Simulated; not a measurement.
# Reflectivity of ZrSe₂

ZrSe₂ in the trigonal space group P3̄m1; a = 3.811 Å and c = 6.400 Å. The run used PBE, from independent transitions between the bands, on a mesh of 12 × 12 × 5 k-points with the bands interpolated in between, with Gaussian lines of 0.17 eV full width. The curve follows from the dielectric function for the field along the optic axis.

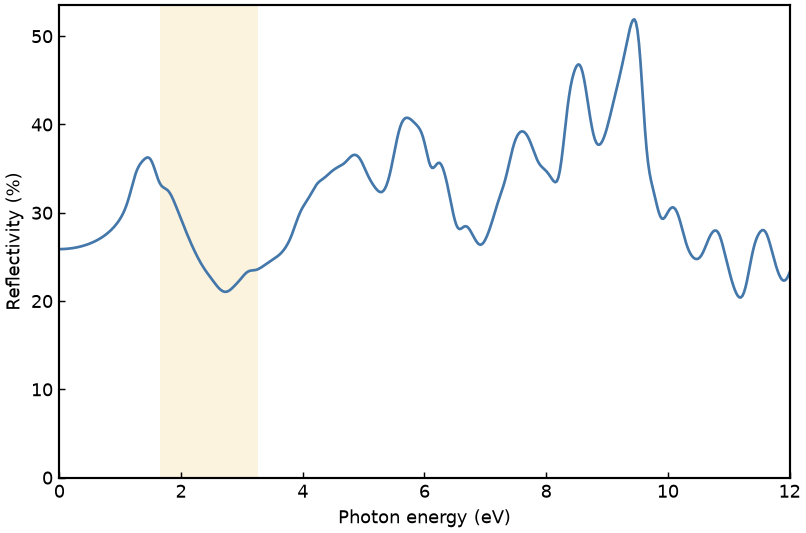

At normal incidence a surface in air reflects 25.9 % of light far below the gap, as long as the ions hold still. In the range shown reflectivity peaks at 9.4 eV with 52 %. Visible light is shaded.

Local fields are left out. The smallest gap of all, 0.44 eV, is indirect; the weak absorption that sets in there needs phonons and is missing here. PBE as a rule gives too small gaps, so direct absorption probably starts at a higher energy in the real crystal.

Unless a measurement is named, the values are calculated.

Measured cost: 1.9 min on 4 threads of Intel Xeon at 2.50GHz (Skylake/Cascade Lake), shared host (SCF, optical response and bands, PBE, ZrSe2, 3 atoms, k-mesh 7×7×4, cutoff 420 eV, dense mesh 12×12×5).
